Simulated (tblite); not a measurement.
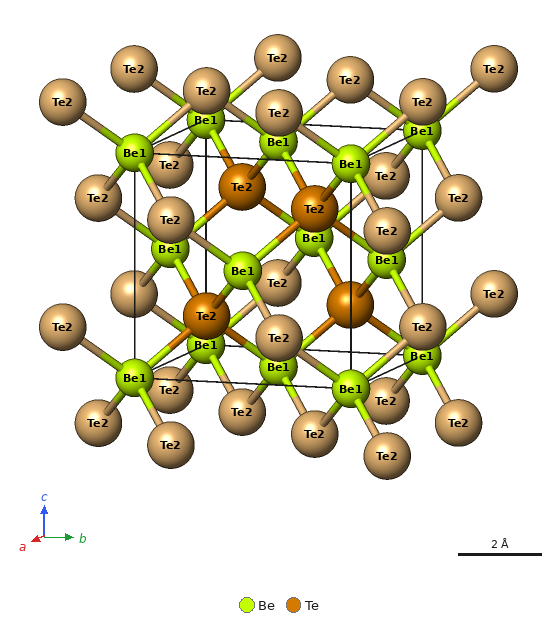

Fig. 1: The structure (ball-and-stick view of the cell 4 times as large as that of the calculation, set on its symmetry axes, seen slightly off an axis; neighbours outside the cell are drawn fainter; atoms are numbered from 1 in the order of the input).

Single-point calculation, with input and output: BeTe

- system: BeTe (F-43m, 2 atoms in the cell)
- method: GFN2-xTB tight binding on a periodic cluster of cells at the zone centre (tblite 0.8.0)

The structure derives from an entry of the Crystallography Open Database. The geometry comes from this level: r2SCAN (a point of a series of volumes).

## Input file
```python
import json
from ase import Atoms
from ase.build import make_supercell
from ase.units import Bohr, GPa, Hartree
from tblite.interface import Calculator

atoms = Atoms(['Be', 'Te'],
              cell=[[0.0, 2.77088, 2.77088], [2.77088, 0.0, 2.77088], [2.77088, 2.77088, 0.0]],
              scaled_positions=[[-0.0, 0.0, 0.0], [0.25, 0.25, 0.25]],
              pbc=True)
cluster = make_supercell(atoms, [[-2, 2, 2], [-2, -2, 2], [2, -2, 2]])
calc = Calculator('GFN2-xTB', cluster.numbers, cluster.positions / Bohr, lattice=cluster.cell[:] / Bohr, periodic=cluster.pbc)
calc.set('temperature', 0.02 / Hartree)
calc.set('max-iter', 150)
res = calc.singlepoint()
levels = res.get('orbital-energies') * Hartree
nv = round(res.get('orbital-occupations').sum() / 2)
cells = len(cluster) // len(atoms)
out = {'energy_per_cell': res.get('energy') * Hartree / cells, 'homo': levels[nv - 1], 'lumo': levels[nv],
       'stress': (-res.get('virial') * Hartree / cluster.get_volume() / GPa).tolist(), 'charges': res.get('charges')[:len(atoms)].tolist(), 'electrons': 2 * nv / cells}
json.dump(out, open('results.json', 'w'))
for key, value in out.items():
    print(key, value)
```

Hardware: 1 thread of Arm Neoverse N1, 98 GiB of memory available, shared host.

Command:
```bash
python run.py
```

## Log
```
------------------------------------------------------------
  cycle        total energy    energy error   density error
------------------------------------------------------------
      1     -101.8494383825  -1.0246353E+02   3.9683025E-01
      2      521.9235587856   6.2377300E+02   1.4004537E+00
      3     -116.9645281953  -6.3888809E+02   2.7486071E-01
      4     -87.20409837815   2.9760430E+01   3.0995228E-01
      5     -122.4688090410  -3.5264711E+01   3.8245705E-02
      6     -122.5023089800  -3.3499939E-02   3.1860263E-02
      7     -122.3440436919   1.5826529E-01   2.1050393E-02
      8     -122.5163199411  -1.7227625E-01   5.9592567E-03
      9     -122.5194601755  -3.1402343E-03   4.7804777E-03
     10     -122.5223756449  -2.9154694E-03   2.0625160E-03
     11     -122.5229887868  -6.1314190E-04   6.0943818E-04
     12     -122.5230296203  -4.0833522E-05   2.2724131E-04
     13     -122.5230396987  -1.0078363E-05   3.6455106E-05
     14     -122.5230399095  -2.1081932E-07   1.9265214E-05
------------------------------------------------------------

 total:                                   5.517 sec
energy_per_cell -104.18817924549576
homo -5.470570994684943
lumo -0.8733964719287092
stress [[12.652449685073604, -7.314031717706418e-07, 7.314027738041504e-07], [-7.314031718868505e-07, 12.652449685073906, 7.314030825551914e-07], [7.314027733989944e-07, 7.314030822068943e-07, 12.652449685073897]]
charges [0.4124715126921701, -0.41247147298793896]
electrons 8.0
```

## Summary

| quantity | value |
| --- | --- |
| outcome | converged |
| space group (tolerance 0.01 Å) | F-43m (216) |
| electrons treated | 8 |
| total energy | −104.1882 eV |
| band gap | 4.60 eV |
| pressure | 12.65 GPa |
| wall time | 6.5 s |
| peak memory | 0.12 GiB |
